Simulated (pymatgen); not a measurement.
# X-ray and neutron powder patterns of Sr₃Ru₂O₇

Sr₃Ru₂O₇ (space group I4/mmm, No. 139), with a = 3.890 Å and c = 20.552 Å. The two patterns below are simulations from the same structure, for Cu Kα₁ radiation (1.5406 Å) and neutrons of 1.494 Å (without magnetic scattering). The axis Q = 4π sin θ/λ doesn’t depend on the wavelength, so lines of the same planes stand at the same place.

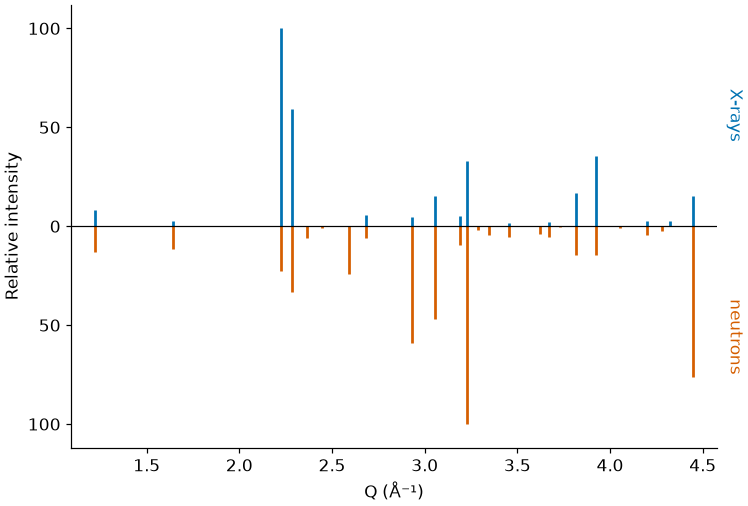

In the range that both cover, (105) (d = 2.825 Å) is the strongest line with X-rays and (200) (d = 1.945 Å) with neutrons. (200) goes from 33 % with X-rays to 100 % with neutrons. (105) goes from 100 % with X-rays to 23 % with neutrons. X-rays scatter from electrons, so Ru with 44 of them outweighs O with 8, and the atoms' scattering falls off towards high Q. Neutrons scatter from nuclei, without such a fall-off, and with scattering lengths that have nothing to do with the number of electrons: 7.0 fm for Ru, 7.0 fm for Sr and 5.8 fm for O. The X-ray pattern was computed with B factors of 0.4 to 0.9 Å², the neutron pattern with B factors of 1.4 to 2.1 Å². Both patterns are scaled to their strongest line in the range shown, and some weak lines are left out.

Measured cost of the runs behind these results (pymatgen, Sr3Ru2O7), all on 1 thread of Arm Neoverse V2, shared host:

| run | wall time |
| --- | --- |
| X-ray powder pattern | 1.3 s |
| neutron powder pattern | 1.3 s |
